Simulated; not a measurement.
**Single-point calculation of GdScTi2Si2 (part 1 of 3)**

The run: single-point calculation of GdScTi2Si2 (12 atoms in the cell). Method and program: DFT, PBEsol, plane waves, PAW, spin-polarised.

The structure derives from an entry of the Crystallography Open Database. Figures and captions count atoms from 1; the log counts them from 0 in places.

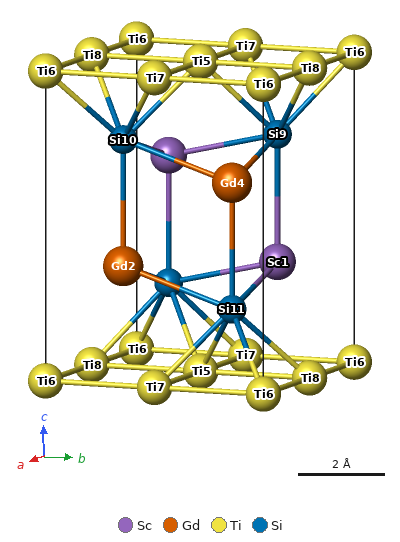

The input geometry (ball-and-stick view of the cell of the calculation, seen slightly off an axis; atoms are numbered from 1 in the order of the input). An atom can appear more than once, as a periodic image.

**Input file**
```yaml
crystal:
  lattice:
    - [-3.9325268774, 3.9329221443, -3.33858e-05]
    - [3.9184564918, 3.9188517586, 4.03669e-05]
    - [-6.91952e-05, -6.5498e-06, -7.3595672476]
  atoms:
    - { symbol: Sc, position: [0.2492304968, 0.7512195243, 0.3375518693], spin: 4.0 }
    - { symbol: Gd, position: [0.7492391995, 0.2512200605, 0.3537187659], spin: 2.0 }
    - { symbol: Sc, position: [0.2492440459, 0.251198826, 0.6602215728], spin: -1.0 }
    - { symbol: Gd, position: [0.7492351166, 0.7511991902, 0.6440476834], spin: 2.0 }
    - { symbol: Ti, position: [0.4953953043, 0.5012049114, 0.9989058763], spin: -2.0 }
    - { symbol: Ti, position: [0.0030794908, 0.0012088416, 0.9989056063], spin: -4.0 }
    - { symbol: Ti, position: [0.0030839232, 0.5012148703, 0.9988658625], spin: 0.5 }
    - { symbol: Ti, position: [0.4953907021, 0.0012109928, 0.9988659066], spin: -0.5 }
    - { symbol: Si, position: [0.2492389972, 0.7512065538, 0.7490310095], spin: 0.5 }
    - { symbol: Si, position: [0.7492388763, 0.2511998994, 0.7621761599], spin: 2.0 }
    - { symbol: Si, position: [0.7492340176, 0.7512202348, 0.2355940103], spin: 0.5 }
    - { symbol: Si, position: [0.2492363685, 0.2512111194, 0.2487393864], spin: -1.0 }
basis:
  ecutwfc: "25.7 Ry"
kpoints:
  mp_grid: { grid: [4, 4, 4] }
hamiltonian:
  xc: pbesol
scf:
  occupations: { method: tetrahedron }
  lower_state_search: "off"
output:
  forces: true
  eigenvalues: true
  stress: true
magnetization:
  spin_polarized: true
```

Run on 8 threads of Arm Neoverse V2, 24 GiB of memory available, shared host.

Run as:
```bash
dft run input.yaml --threads 8 --pin off --max-ram 14336MiB --backend cpu --events-out ev --progress --plain --runs-dir out
```

**Log**
```
Warning: output.forces, output.stress, relax.cell or npt_langevin: where a Kohn–Sham band that disperses or a degenerate level is filled in part under the method tetrahedron, the forces or the stress that this run publishes need not agree with its energy (scf.occupations.method in the input reference, under Limitations); prefer a smearing scheme for the forces or the stress
Warning: basis.ecutwfc = 349.6663132609458 eV is below the records' recommended 420 eV, and the density's cutoff is lower with it unless basis.ecutrho_ratio is high enough to keep the records' density cutoff: compare with a run at a higher cutoff
band count auto-derived: 87 (N_el = 122.0; filled up to band 61; 86 by the electrons, moments and atoms)
Engine: dft, aarch64-unknown-linux-gnu
Pseudopotentials: kind: paw
Pseudopotential: Sc, paw, valence charge 11, recommended cutoff 420 eV (normal), Sc.paw
Pseudopotential: Gd, paw, valence charge 18, recommended cutoff 420 eV (normal), Gd.paw
Pseudopotential: Ti, paw, valence charge 12, recommended cutoff 420 eV (normal), Ti.paw
Pseudopotential: Si, paw, valence charge 4, recommended cutoff 420 eV (normal), Si.paw
Functional definition: PBEsol
  exchange = pbesol_x
  correlation = pbesol_c
Crystal: 12 atoms, lattice volume = 226.836 Å³
Basis set: ecut = 349.6663132609458 eV, 3355 PW (Γ), exchange–correlation on 72×72×90 points (8 copies of the dense FFT grid, shifted against one another)
Bands: 87, of which v1, the nominal top of the filled ones, is band 61 counted from 1 (60 counted from 0)
Symmetry: 1 space group operations
Space group: P1 (ITA 1), of the structure as read, at distance tolerance 6.1e-5 Å
Magnetic group: BNS 1.1 (UNI 1), of the structure as read, at distance tolerance 6.1e-5 Å
k-points: 36 of 64 (time reversal used)
Non-local potential: Sc, projectors of the file, l = 0: 3, l = 1: 2, l = 2: 3, l = 3: 1
Non-local potential: Gd, projectors of the file, l = 0: 3, l = 1: 2, l = 2: 2, l = 3: 3
Non-local potential: Ti, projectors of the file, l = 0: 3, l = 1: 2, l = 2: 3, l = 3: 1
Non-local potential: Si, projectors of the file, l = 0: 2, l = 1: 2, l = 2: 2
PAW form: soft (Blöchl's): semilocal exchange-correlation on the pseudo side does not see the compensation charge
PAW frozen core: Sc, regenerated for the run's functional, and the local potential with it (the file was generated under x = pbe(κ = 0.804, μ = 0.2195149727645171), c = pbe(β = 0.06672455060314922))
PAW frozen core: Gd, regenerated for the run's functional, and the local potential with it (the file was generated under x = pbe(κ = 0.804, μ = 0.2195149727645171), c = pbe(β = 0.06672455060314922))
PAW frozen core: Ti, regenerated for the run's functional, and the local potential with it (the file was generated under x = pbe(κ = 0.804, μ = 0.2195149727645171), c = pbe(β = 0.06672455060314922))
PAW frozen core: Si, regenerated for the run's functional, and the local potential with it (the file was generated under x = pbe(κ = 0.804, μ = 0.2195149727645171), c = pbe(β = 0.06672455060314922))
PAW one-centre angular grid: Sc, 590 points (default); XC on 64 Gauss nodes
PAW one-centre angular grid: Gd, 590 points (default); XC on 64 Gauss nodes
PAW one-centre angular grid: Ti, 590 points (default); XC on 64 Gauss nodes
PAW one-centre angular grid: Si, 110 points (default); XC on 64 Gauss nodes
Initial density: superposition of atomic densities (chi_scale 0.1, normalization cell)
Starting moments: Σ|m| = 20 μB on 12 of 12 sites
Initial wavefunctions: pseudopotential atomic-orbital guess
Functional: x = pbesol(κ = 0.804, μ = 0.12345679012345678), c = pbesol(β = 0.046)
```

Time and hardware: the run behind this (12 atoms in its input) took 56 s of wall time on 8 threads of Arm Neoverse V2. The machine was shared, so the time is rough. The program was a development build.
